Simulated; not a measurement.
# V_O-V_Sr (0) in a 54-atom cell of SrO (Fm-3m)

Aim: the structure, spin and electronic states of V_O-V_Sr in SrO (Fm-3m) with charge 0. The model is a cell of 54 host atoms with 1 O and 1 Sr taken out.

Calculated with an electronic-structure code; plane-wave PAW DFT, r2SCAN; relaxation and single points of a defect supercell.

**1. The starting structure**

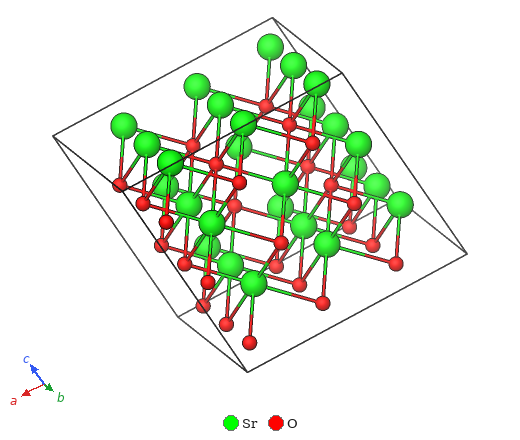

The cell as given, from a free direction (strontium green, oxygen red).

The cell holds 52 atoms: 26 Sr and 26 O. Cell: a = 10.947 Å, b = 10.947 Å, c = 10.947 Å, α = 60.0°, β = 60.0°, γ = 60.0°. It derives from SrO (space group Fm-3m). Nearest the centre at fractional (0.583, 0.583, 0.417): O33 at 2.88 Å, O45 at 2.88 Å, Sr30 at 2.88 Å, Sr42 at 2.88 Å, O35 at 2.88 Å, O47 at 2.88 Å, Sr44 at 2.88 Å, Sr32 at 2.88 Å.

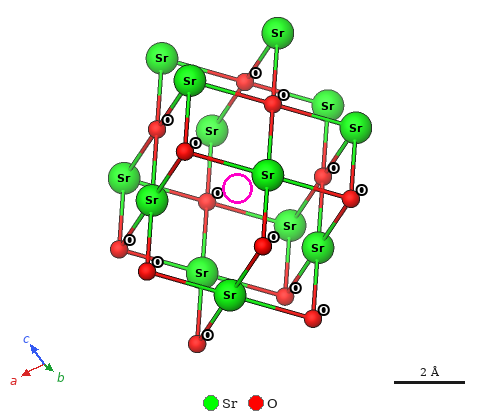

The atoms within 5 Å of the centre. A ring marks the centre wherever it is empty.

Known beforehand: the electronic dielectric constant, 3.86, and the static one, 21.43, computed on the host (DFPT, PBEsol, on the r2SCAN cell), and a cell off the functional's own equilibrium shifts the ionic part.

The cell's shortest repeat is 10.9 Å.

Spin is on, and the cell's moment is fixed at 2 μB.

**2. Relaxation, r2SCAN**

Each atom starts 0.05 Å or so off its site in a random direction: a symmetric start keeps its symmetry, and would miss off-centre moves and Jahn–Teller distortions. Forces are taken at one point at (¼, ¼, ¼). The moment is locked at 2 μB to get this spin state; other moments, where tried, are runs of their own.

The input, q0_M2.relax/input.yaml:

```yaml
crystal:
  lattice:
    - [0.0, 7.74040792, 7.74040792]
    - [7.74040792, 0.0, 7.74040792]
    - [7.74040792, 7.74040792, 0.0]
  atoms:
    - { symbol: Sr, position: [0.16666667, 0.16666667, 0.16666667] }
    - { symbol: O, position: [0.0, 0.0, 0.0] }
    - { symbol: Sr, position: [0.16666667, 0.16666667, 0.5] }
    - { symbol: O, position: [0.0, 0.0, 0.33333333] }
    - { symbol: Sr, position: [0.16666667, 0.16666667, 0.83333333] }
    - { symbol: O, position: [0.0, 0.0, 0.66666667] }
    - { symbol: Sr, position: [0.16666667, 0.5, 0.16666667] }
    - { symbol: O, position: [0.0, 0.33333333, 0.0] }
    - { symbol: Sr, position: [0.16666667, 0.5, 0.5] }
    - { symbol: O, position: [0.0, 0.33333333, 0.33333333] }
    - { symbol: Sr, position: [0.16666667, 0.5, 0.83333333] }
    - { symbol: O, position: [0.0, 0.33333333, 0.66666667] }
    - { symbol: Sr, position: [0.16666667, 0.83333333, 0.16666667] }
    - { symbol: O, position: [0.0, 0.66666667, 0.0] }
    - { symbol: Sr, position: [0.16666667, 0.83333333, 0.5] }
    - { symbol: O, position: [0.0, 0.66666667, 0.33333333] }
    - { symbol: Sr, position: [0.16666667, 0.83333333, 0.83333333] }
    - { symbol: O, position: [0.0, 0.66666667, 0.66666667] }
    - { symbol: Sr, position: [0.5, 0.16666667, 0.16666667] }
    - { symbol: O, position: [0.33333333, 0.0, 0.0] }
    - { symbol: Sr, position: [0.5, 0.16666667, 0.5] }
    - { symbol: O, position: [0.33333333, 0.0, 0.33333333] }
    - { symbol: Sr, position: [0.5, 0.16666667, 0.83333333] }
    - { symbol: O, position: [0.33333333, 0.0, 0.66666667] }
    - { symbol: Sr, position: [0.5, 0.5, 0.16666667] }
    - { symbol: O, position: [0.33333333, 0.33333333, 0.0] }
    - { symbol: O, position: [0.33333333, 0.33333333, 0.33333333] }
    - { symbol: Sr, position: [0.5, 0.5, 0.83333333] }
    - { symbol: O, position: [0.33333333, 0.33333333, 0.66666667] }
    - { symbol: Sr, position: [0.5, 0.83333333, 0.16666667] }
    - { symbol: O, position: [0.33333333, 0.66666667, 0.0] }
    - { symbol: Sr, position: [0.5, 0.83333333, 0.5] }
    - { symbol: O, position: [0.33333333, 0.66666667, 0.33333333] }
    - { symbol: Sr, position: [0.5, 0.83333333, 0.83333333] }
    - { symbol: O, position: [0.33333333, 0.66666667, 0.66666667] }
    - { symbol: Sr, position: [0.83333333, 0.16666667, 0.16666667] }
    - { symbol: O, position: [0.66666667, 0.0, 0.0] }
    - { symbol: Sr, position: [0.83333333, 0.16666667, 0.5] }
    - { symbol: O, position: [0.66666667, 0.0, 0.33333333] }
    - { symbol: Sr, position: [0.83333333, 0.16666667, 0.83333333] }
    - { symbol: O, position: [0.66666667, 0.0, 0.66666667] }
    - { symbol: Sr, position: [0.83333333, 0.5, 0.16666667] }
    - { symbol: O, position: [0.66666667, 0.33333333, 0.0] }
    - { symbol: Sr, position: [0.83333333, 0.5, 0.5] }
    - { symbol: O, position: [0.66666667, 0.33333333, 0.33333333] }
    - { symbol: Sr, position: [0.83333333, 0.5, 0.83333333] }
    - { symbol: O, position: [0.66666667, 0.33333333, 0.66666667] }
    - { symbol: Sr, position: [0.83333333, 0.83333333, 0.16666667] }
    - { symbol: O, position: [0.66666667, 0.66666667, 0.0] }
    - { symbol: Sr, position: [0.83333333, 0.83333333, 0.5] }
    - { symbol: Sr, position: [0.83333333, 0.83333333, 0.83333333] }
    - { symbol: O, position: [0.66666667, 0.66666667, 0.66666667] }
  host:
    repeats: [3, 3, 3]
    atoms:
      - { symbol: Sr, position: [0.5, 0.5, 0.5] }
      - { symbol: O, position: [0.0, 0.0, 0.0] }
basis:
  ecutwfc: 500
  xc_grid: 2
hamiltonian:
  xc: r2scan
  pseudopotentials: { kind: paw, paw: { folder: soft_1 } }
kpoints:
  mp_grid: { grid: [1, 1, 1], shift: [0.25, 0.25, 0.25] }
magnetization:
  spin_polarized: true
  initial_magnetization: 2
  spin_locking: { lock_magnetization: hard }
scf:
  occupations: { method: fixed }
  max_iter: 80
output:
  forces: true
  charged_corrections:
    epsilon: 3.86
    static_epsilon: 21.43
    defect_position: [0.583333, 0.583333, 0.416667]
relax:
  f_tol: 0.02
  max_steps: 80
  random_displacement: { amplitude: 0.05, seed: 6487 }
checkpoint:
  write: "../q0_M2.relax.run"
  compress: false
  write_wavefunctions: true
  write_every: 100000
```

Run with:

```sh
> dft run input.yaml --threads 4 --pin off --max-ram 15073MiB --backend cpu --events-out ev --progress --plain --runs-dir out
```

Numbers of over 12 decimals in the logs are rounded to 6 here.

The program printed:

```text
[... repeated set-up lines and file paths are left out, and long positions are rounded to six places ...]
Warning: This run holds its total moment fixed (magnetization.spin_locking.lock_magnetization: hard) and mixes its density by anderson or broyden (scf.mixing.algorithm, typed or taken by auto). [...]
Engine: dft, aarch64-unknown-linux-gnu
Pseudopotentials: kind: paw
Pseudopotential: Sr, paw, valence charge 10, recommended cutoff 500 eV (meta_gga), soft_1/Sr.paw
Pseudopotential: O, paw, valence charge 6, recommended cutoff 500 eV (meta_gga), soft_1/O.paw
Functional definition: r2SCAN
  parameter k0 = 0.174
  parameter k1 = 0.065
  parameter a1 = 4.9479
  exchange = r2scan_x(k0 = k0, k1 = k1, a1 = a1)
  correlation = r2scan_c
Crystal: 52 atoms, lattice volume = 927.516 Å³
Basis set: ecut = 500 eV, 23505 PW (Γ), exchange–correlation on 160×160×160 points (8 copies of the dense FFT grid, shifted against one another)
Bands: 261, of which v1, the nominal top of the filled ones, is band 208 counted from 1 (207 counted from 0)
Symmetry: 1 space group operations
k-points: 1
Non-local potential: Sr, projectors of the file, l = 0: 3, l = 1: 2, l = 2: 2
Non-local potential: O, projectors of the file, l = 0: 2, l = 1: 2, l = 2: 1
PAW form: soft (Blöchl's): semilocal exchange-correlation on the pseudo side does not see the compensation charge
PAW frozen core: Sr, regenerated for the run's functional (the file was generated under x = pbe(κ = 0.804, μ = 0.219515), c = pbe(β = 0.066725))
PAW frozen core: O, regenerated for the run's functional (the file was generated under x = pbe(κ = 0.804, μ = 0.219515), c = pbe(β = 0.066725))
PAW one-centre angular grid: Sr, 302 points (default); XC on 160 Gauss nodes
PAW one-centre angular grid: O, 302 points (default); XC on 160 Gauss nodes
Initial density: superposition of atomic densities (chi_scale 0.1, normalization cell, long waves kept (reshape's long-wave potential 0.28 eV rms))
Starting moments: Σ|m| = 2 μB on 52 of 52 sites
Initial wavefunctions: pseudopotential atomic-orbital guess
Functional: x = r2scan, c = r2scan; τ floored in thin density (d = 2e-4 eV/Å³)
SCF iter   1: F=—  HF=-107299.051086 eV  |F-HF|=—  |Δ(HF+E_count)|=         —  Δρ=4.14e-2 (↑3.77e-2 ↓4.14e-2)  dr2=5.10e1  dr2_τ=5.18e-1  dr2_m=4.03e-1  M=2.000 μB ∫|m|=2.147 μB  β_m=1.20  ethr=3.10e-3  ⟨swp⟩=14.0  Hψ=3610  notcnv=0  defer=100
preconditioner: auto → Resta (q_TF=auto, 2.387 Å⁻¹)  ε∞=3.1  [insulator: Δε(μ)=0.159 eV  Ē_g=15.887 eV  n_scr=180 (ndim 8)  ℏωp=23.3 eV  f_vac=0.002  ε∞_Penn≈3.1]
spin=Collinear: Resta preconditioning applied to the charge; magnetization (m = ρ↑ − ρ↓) channel mixes plain (no charge-response kernel on spin).
SCF iter   2: F=—  HF=-107295.169949 eV  |F-HF|=—  |Δ(HF+E_count)|=    3.88e0  Δρ=1.64e-2 (↑1.59e-2 ↓1.64e-2)  dr2=1.06e1  dr2_τ=2.02e-1  dr2_m=4.11e-2  M=2.000 μB ∫|m|=2.400 μB  β_m=1.20  ethr=3.10e-3  ⟨swp⟩=4.5  Hψ=935  notcnv=0  defer=101  κ⁻¹=1.0e0(r=1)
SCF iter   3: F=—  HF=-107295.450093 eV  |F-HF|=—  |Δ(HF+E_count)|=   2.80e-1  Δρ=1.44e-2 (↑1.03e-2 ↓1.44e-2)  dr2=6.37e0  dr2_τ=7.67e-2  dr2_m=2.17e-1  M=2.000 μB ∫|m|=2.347 μB  β_m=1.20  ethr=2.55e-3  ⟨swp⟩=2.5  Hψ=517  notcnv=0  defer=99  κ⁻¹=7.3e-2(r=2)
SCF iter   4: F=—  HF=-107296.152995 eV  |F-HF|=—  |Δ(HF+E_count)|=   7.03e-1  Δρ=2.00e-2 (↑8.00e-3 ↓2.00e-2)  dr2=7.35e0  dr2_τ=1.10e-1  dr2_m=7.76e-1  M=2.000 μB ∫|m|=2.329 μB  β_m=1.20  ethr=1.53e-3  ⟨swp⟩=3.0  Hψ=818  notcnv=0  defer=102  κ⁻¹=7.1e-2(r=3)
SCF iter   5: F=—  HF=-107296.288800 eV  |F-HF|=—  |Δ(HF+E_count)|=   1.36e-1  Δρ=1.16e-2 (↑6.78e-3 ↓1.16e-2)  dr2=2.98e0  dr2_τ=4.82e-2  dr2_m=2.50e-1  M=2.000 μB ∫|m|=2.247 μB  β_m=1.20  ethr=1.53e-3  ⟨swp⟩=2.0  Hψ=511  notcnv=0  defer=102  κ⁻¹=3.7e-2(r=4)
SCF iter   6: F=—  HF=-107296.760737 eV  |F-HF|=—  |Δ(HF+E_count)|=   4.72e-1  Δρ=1.33e-2 (↑3.12e-3 ↓1.33e-2)  dr2=2.69e0  dr2_τ=4.24e-2  dr2_m=3.52e-1  M=2.000 μB ∫|m|=2.245 μB  β_m=1.20  ethr=7.16e-4  ⟨swp⟩=5.0  Hψ=810  notcnv=0  defer=102  κ⁻¹=7.4e-3(r=5)
SCF iter   7: F=—  HF=-107296.803255 eV  |F-HF|=—  |Δ(HF+E_count)|=   4.25e-2  Δρ=1.77e-2 (↑2.33e-3 ↓1.77e-2)  dr2=4.48e0  dr2_τ=6.96e-2  dr2_m=6.47e-1  M=2.000 μB ∫|m|=2.301 μB  β_m=1.20  ethr=6.47e-4  ⟨swp⟩=2.0  Hψ=726  notcnv=0  defer=101  κ⁻¹=6.1e-3(r=6)
SCF iter   8: F=—  HF=-107296.730991 eV  |F-HF|=—  |Δ(HF+E_count)|=   7.23e-2  Δρ=1.17e-2 (↑1.47e-3 ↓1.17e-2)  dr2=2.01e0  dr2_τ=2.94e-2  dr2_m=2.81e-1  M=2.000 μB ∫|m|=2.242 μB  β_m=1.20  ethr=6.47e-4  ⟨swp⟩=2.0  Hψ=444  notcnv=0  defer=102  κ⁻¹=1.7e-3(r=7)
SCF iter   9: F=—  HF=-107296.754427 eV  |F-HF|=—  |Δ(HF+E_count)|=   2.34e-2  Δρ=6.92e-3 (↑1.25e-3 ↓6.92e-3)  dr2=6.86e-1  dr2_τ=1.06e-2  dr2_m=9.95e-2  M=2.000 μB ∫|m|=2.240 μB  β_m=1.20  ethr=4.83e-4  ⟨swp⟩=2.5  Hψ=561  notcnv=0  defer=101  κ⁻¹=1.3e-3(r=8)
SCF iter  10: F=—  HF=-107296.747843 eV  |F-HF|=—  |Δ(HF+E_count)|=   6.58e-3  Δρ=4.43e-3 (↑1.03e-3 ↓4.43e-3)  dr2=2.92e-1  dr2_τ=4.49e-3  dr2_m=3.83e-2  M=2.000 μB ∫|m|=2.225 μB  β_m=1.20  ethr=1.65e-4  ⟨swp⟩=2.5  Hψ=435  notcnv=0  defer=102  κ⁻¹=4.4e-4(r=8)
SCF iter  11: F=—  HF=-107296.750629 eV  |F-HF|=—  |Δ(HF+E_count)|=   2.79e-3  Δρ=3.61e-3 (↑5.77e-4 ↓3.61e-3)  dr2=1.96e-1  dr2_τ=2.81e-3  dr2_m=2.59e-2  M=2.000 μB ∫|m|=2.212 μB  β_m=1.20  ethr=7.02e-5  ⟨swp⟩=4.5  Hψ=448  notcnv=0  defer=102  κ⁻¹=2.0e-4(r=8)
SCF iter  12: F=—  HF=-107296.752496 eV  |F-HF|=—  |Δ(HF+E_count)|=   1.87e-3  Δρ=3.43e-3 (↑2.58e-4 ↓3.43e-3)  dr2=1.72e-1  dr2_τ=2.38e-3  dr2_m=2.47e-2  M=2.000 μB ∫|m|=2.220 μB  β_m=1.20  ethr=4.71e-5  ⟨swp⟩=3.5  Hψ=466  notcnv=0  defer=102  κ⁻¹=1.0e-4(r=8)
SCF iter  13: F=—  HF=-107296.748461 eV  |F-HF|=—  |Δ(HF+E_count)|=   4.03e-3  Δρ=1.86e-3 (↑1.81e-4 ↓1.86e-3)  dr2=5.09e-2  dr2_τ=6.65e-4  dr2_m=7.36e-3  M=2.000 μB ∫|m|=2.206 μB  β_m=1.20  ethr=4.12e-5  ⟨swp⟩=1.5  Hψ=431  notcnv=0  defer=102  κ⁻¹=4.4e-5(r=8)
SCF iter  14: F=—  HF=-107296.747708 eV  |F-HF|=—  |Δ(HF+E_count)|=   7.54e-4  Δρ=8.44e-4 (↑1.81e-4 ↓8.44e-4)  dr2=1.08e-2  dr2_τ=1.33e-4  dr2_m=1.45e-3  M=2.000 μB ∫|m|=2.202 μB  β_m=1.20  ethr=1.22e-5  ⟨swp⟩=3.0  Hψ=438  notcnv=0  defer=102  κ⁻¹=1.6e-5(r=8)
SCF iter  15: F=—  HF=-107296.747885 eV  |F-HF|=—  |Δ(HF+E_count)|=   1.77e-4  Δρ=5.25e-4 (↑1.35e-4 ↓5.25e-4)  dr2=3.88e-3  dr2_τ=4.69e-5  dr2_m=5.26e-4  M=2.000 μB ∫|m|=2.202 μB  β_m=1.20  ethr=2.59e-6  ⟨swp⟩=2.0  Hψ=433  notcnv=0  defer=102  κ⁻¹=4.0e-5(r=8)
[...]
SCF iter   6: F=—  HF=-107298.235610 eV  |F-HF|=—  |Δ(HF+E_count)|=   2.29e-5  Δρ=3.63e-5 (↑2.17e-5 ↓3.63e-5)  dr2=2.23e-5  dr2_τ=5.23e-7  dr2_m=2.55e-6  M=2.000 μB ∫|m|=2.201 μB  β_m=1.20  ethr=1.01e-7  ⟨swp⟩=1.5  Hψ=596  notcnv=0  defer=93  κ⁻¹=5.7e-4(r=5)
SCF iter   7: F=—  HF=-107298.237335 eV  |F-HF|=—  |Δ(HF+E_count)|=   1.72e-3  Δρ=3.04e-5 (↑1.20e-5 ↓3.04e-5)  dr2=1.44e-5  dr2_τ=2.55e-7  dr2_m=1.48e-6  M=2.000 μB ∫|m|=2.201 μB  β_m=1.20  ethr=5.37e-9  ⟨swp⟩=2.0  Hψ=761  notcnv=0  defer=93  κ⁻¹=1.9e-4(r=6)
SCF iter   8: F=—  HF=-107298.237335 eV  |F-HF|=—  |Δ(HF+E_count)|=   6.71e-9  Δρ=2.29e-5 (↑1.05e-5 ↓2.29e-5)  dr2=9.08e-6  dr2_τ=1.43e-7  dr2_m=7.72e-7  M=2.000 μB ∫|m|=2.201 μB  β_m=1.20  ethr=3.47e-9  ⟨swp⟩=1.5  Hψ=581  notcnv=0  defer=93  κ⁻¹=4.4e-5(r=7)
SCF iter   9: F=—  HF=-107298.237336 eV  |F-HF|=—  |Δ(HF+E_count)|=   1.97e-7  Δρ=9.59e-6 (↑4.55e-6 ↓9.59e-6)  dr2=1.48e-6  dr2_τ=3.21e-8  dr2_m=1.75e-7  M=2.000 μB ∫|m|=2.201 μB  β_m=1.20  ethr=2.18e-9  ⟨swp⟩=2.0  Hψ=542  notcnv=0  defer=93  κ⁻¹=2.1e-5(r=8)
SCF iter  10: F=—  HF=-107298.237336 eV  |F-HF|=—  |Δ(HF+E_count)|=   1.28e-7  Δρ=2.90e-6 (↑2.12e-6 ↓2.90e-6)  dr2=1.67e-7  dr2_τ=3.13e-9  dr2_m=7.77e-9  M=2.000 μB ∫|m|=2.201 μB  β_m=1.20  ethr=3.56e-10  ⟨swp⟩=2.0  Hψ=678  notcnv=0  defer=93  κ⁻¹=4.0e-5(r=8)
SCF iter  11: F=—  HF=-107298.237336 eV  |F-HF|=—  |Δ(HF+E_count)|=   2.62e-8  Δρ=2.78e-6 (↑1.47e-6 ↓2.78e-6)  dr2=1.28e-7  dr2_τ=2.12e-9  dr2_m=1.04e-8  M=2.000 μB ∫|m|=2.201 μB  β_m=1.20  ethr=2.40e-11  ⟨swp⟩=4.0  Hψ=1513  notcnv=0  κ⁻¹=2.0e-5(r=8)
SCF iter  12: F=—  HF=-107298.237336 eV  |F-HF|=—  |Δ(HF+E_count)|=   9.88e-9  Δρ=1.32e-6 (↑8.74e-7 ↓1.32e-6)  dr2=3.03e-8  dr2_τ=5.20e-10  dr2_m=1.93e-9  M=2.000 μB ∫|m|=2.201 μB  β_m=1.20  ethr=2.40e-11  ⟨swp⟩=3.5  Hψ=1245  notcnv=0  κ⁻¹=4.9e-6(r=8)
SCF iter  13: F=—  HF=-107298.237336 eV  |F-HF|=—  |Δ(HF+E_count)|=   5.20e-9  Δρ=1.24e-6 (↑5.26e-7 ↓1.24e-6)  dr2=2.13e-8  dr2_τ=4.69e-10  dr2_m=2.71e-9  M=2.000 μB ∫|m|=2.201 μB  β_m=1.20  ethr=7.28e-12  ⟨swp⟩=3.0  Hψ=1100  notcnv=0  κ⁻¹=1.7e-5(r=8)
SCF iter  14: F=-107298.237336 eV  HF=-107298.237336 eV  |F-HF|=1.66e-9  |Δ(HF+E_count)|=   2.59e-9  Δρ=4.67e-7 (↑1.84e-7 ↓4.67e-7)  dr2=3.87e-9  dr2_τ=6.82e-11  dr2_m=3.92e-10  M=2.000 μB ∫|m|=2.201 μB  ethr=5.11e-12  ⟨swp⟩=3.0  Hψ=1142  notcnv=0
SCF 5 converged in 14 iterations: F = -107298.237336 eV  dr2 = 3.87e-9
relax step   5: F+E_penalty+E_count = -107298.23733577 eV  Δ(F+E_penalty+E_count) = -1.398e-3 eV  max|allowed force component| = 1.183e-2 eV/Å  Δτ_max = 0.0094 Å  (14 SCF iters, accepted)
NSCF: frozen V_eff on 1 k-points
the band table was solved once a step of the walk had ended and its energy, with any forces and stress, was formed, with the checks that follow a solve (2808 applications of the Hamiltonian). They found nothing against the state; [...]
iter 1 solved again at ethr=1.00e-12 eV; its pass at ethr=3.10e-3 eV (dr2=4.04e-9 eV) is discarded
SCF iter   1: F=—  HF=-107298.237336 eV  |F-HF|=—  |Δ(HF+E_count)|=         —  Δρ=4.65e-7 (↑1.84e-7 ↓4.65e-7)  dr2=3.88e-9  dr2_τ=6.74e-11  dr2_m=3.87e-10  M=2.000 μB ∫|m|=2.201 μB  β_m=1.20  ethr=1.00e-12  ⟨swp⟩=2.0  Hψ=1872  notcnv=0
SCF iter   2: F=-107298.237336 eV  HF=-107298.237336 eV  |F-HF|=4.37e-10  |Δ(HF+E_count)|=  2.91e-11  Δρ=2.07e-7 (↑1.50e-7 ↓2.07e-7)  dr2=7.85e-10  dr2_τ=3.12e-11  dr2_m=1.19e-10  M=2.000 μB ∫|m|=2.201 μB  ethr=1.00e-12  ⟨swp⟩=2.5  Hψ=922  notcnv=0
SCF 6 converged in 2 iterations: F = -107298.237336 eV  dr2 = 7.85e-10
NSCF: frozen V_eff on 1 k-points
the band table was solved once a step of the walk had ended and its energy, with any forces and stress, was formed, with the checks that follow a solve (1867 applications of the Hamiltonian). They found nothing against the state; [...]
SCF converged after 2 iterations
Stability not checked: this state was not tested for a lower state beside it, because the mixer in use, unlike msr1, does not test its closes by its own steps (another_mixer; see scf.mixing.algorithm and scf.lower_state_search)
Magnetization: 2.0000 μB (209.0000 up, 207.0000 down)
Absolute magnetization: 2.1988 μB (∫|ρ↑−ρ↓|, with the PAW one-centre terms)
Spin contamination: 0.0073 ħ² per cell (⟨S²⟩ above its minimum at these occupations)
Per-site moments (μB) at R_I (Å): [(0.00010125, 1.062516), (0.141394, 1.023094), (0.000103375, 1.062731), [... 49 left out ...]
Free energy (F): -107298.237336 eV
Harris-Foulkes:  -107298.237336 eV  (|F-HF|=4.37e-10)
Internal energy: -107298.237336 eV  (E = F + TS)
E sigma→0 (E₀):  -107298.237336 eV
Fermi energy:    8.158296 (↑ 9.193067, ↓ 7.029823) eV
--- Per-component energies (eV) ---
  E_band       = -2055.252829
  E_kinetic    = 10541.714896
  E_local      = -24918.630311  (includes V_loc(G=0)·N_el)
  E_nonlocal   = 7391.805724
  E_hartree    = 6986.816610
  E_xc         = -6186.366565
  E_vxc        = -7167.004679  (∫ρ·V_xc dr)
  E_paw        = -74783.329438  (= ΣΔE_a)
  E_vpaw       = -2288.716748  (= ΣTr[D̂ρ^β])
  E_aug_tail   = 0.007018  (compensation charges beyond the density's cutoff)
  E_vtau       = 411.937898  (kinetic-family band-sum trace: ∫τ·v_τ [+ j·A + Jᵃ·Aᵃ] dr)
  E_ewald      = -26325.627860
  E_core_change = -4.627410  (= ΣΔE_core)
  E_smearing   = -0.000000  (= −TS)
  E_closure    = 0.000000  (closes the sum)
  Σ components = -107298.237336   (vs F -107298.237336, Δ=0.00e0)
--- Forces (eV/Å), atoms counted from 1 ---
  atom   1  Sr     0.00230599    -0.00350005     0.00119767
  atom   2  O     -0.00353591    -0.00089303    -0.00016702
  [... 22 atoms left out ...]
  atom  25  Sr    -0.00386238     0.00029167    -0.00509850
  [... 3 atoms left out ...]
  atom  29  O     -0.00055313     0.00098710     0.00759225
  atom  30  Sr     0.00127286    -0.00353472     0.00269582
  [... 1 atom left out ...]
  atom  32  Sr     0.00682436     0.00195871    -0.00081933
  atom  33  O      0.00207647    -0.00245939    -0.00143842
  [... 1 atom left out ...]
  atom  35  O     -0.00065557    -0.00012227    -0.00222935
  [... 6 atoms left out ...]
  atom  42  Sr    -0.00528366    -0.00325195     0.00044167
  [... 1 atom left out ...]
  atom  44  Sr     0.00028020     0.00174224     0.00440457
  atom  45  O      0.00008698     0.00203830    -0.00140867
  [... 1 atom left out ...]
  atom  47  O      0.00146638     0.00005789    -0.00367093
  [... 5 atoms left out ...]
  max |Σ_I F_I| component: 6.93e-3 eV/Å
--- Band table (eV) ---
  k-point 0 ↑: bands = ["-26.4631", "-26.4311", "-26.4284", "-26.4256", [... 253 left out ...] "15.0165", "15.0826", "15.1181", "15.1663"]
  k-point 0 ↓: bands = ["-26.4360", "-26.4069", "-26.4038", "-26.3950", [... 253 left out ...] "15.0285", "15.0931", "15.1333", "15.1796"]
--- Relaxed structure (5 steps of the walk, 5 accepted, 0 SCFs on fresh bases) ---
  F+E_penalty+E_count = -107298.23733577 eV   max|allowed force component| = 1.183e-2 eV/Å
  atoms:
    - { symbol: Sr, position: [0.166285, 0.166770, 0.166640] }
    - { symbol: O, position: [-0.003505, -0.002818, 0.003304] }
    [... 22 atoms left out ...]
    - { symbol: Sr, position: [0.499746, 0.500441, 0.171834] }
    [... 3 atoms left out ...]
    - { symbol: O, position: [0.318872, 0.319607, 0.680983] }
    - { symbol: Sr, position: [0.491342, 0.838106, 0.162283] }
    [... 1 atom left out ...]
    - { symbol: Sr, position: [0.491493, 0.838302, 0.508505] }
    - { symbol: O, position: [0.319517, 0.682423, 0.318139] }
    [... 1 atom left out ...]
    - { symbol: O, position: [0.319450, 0.682467, 0.680428] }
    [... 6 atoms left out ...]
    - { symbol: Sr, position: [0.837534, 0.491947, 0.162331] }
    [... 1 atom left out ...]
    - { symbol: Sr, position: [0.837612, 0.492021, 0.508632] }
    - { symbol: O, position: [0.681760, 0.320125, 0.318130] }
    [... 1 atom left out ...]
    - { symbol: O, position: [0.681888, 0.320109, 0.680303] }
    [... 5 atoms left out ...]
```

Run time: 5.9 min. Hardware: 4 threads of Arm Neoverse V2, shared host; peak memory 3.7 GiB.

[end of part 1 of 2]

[Logs are printed without paths, hosts, clocks, repeated set-up lines and the standing remarks that a program may print on its own settings, such as how far it seeks lower states.]

[Hosts, paths, dates, database ids (printed as entryN), source tags and the programs' standing remarks are cut or masked in the printed files.]

[A defect's name tells the site on which it was built; relaxed atoms can leave that site.]

[For some hosts the program warned that the k-mesh of the response run may be too coarse for force constants and the static dielectric constant; such warnings are not shown here.]
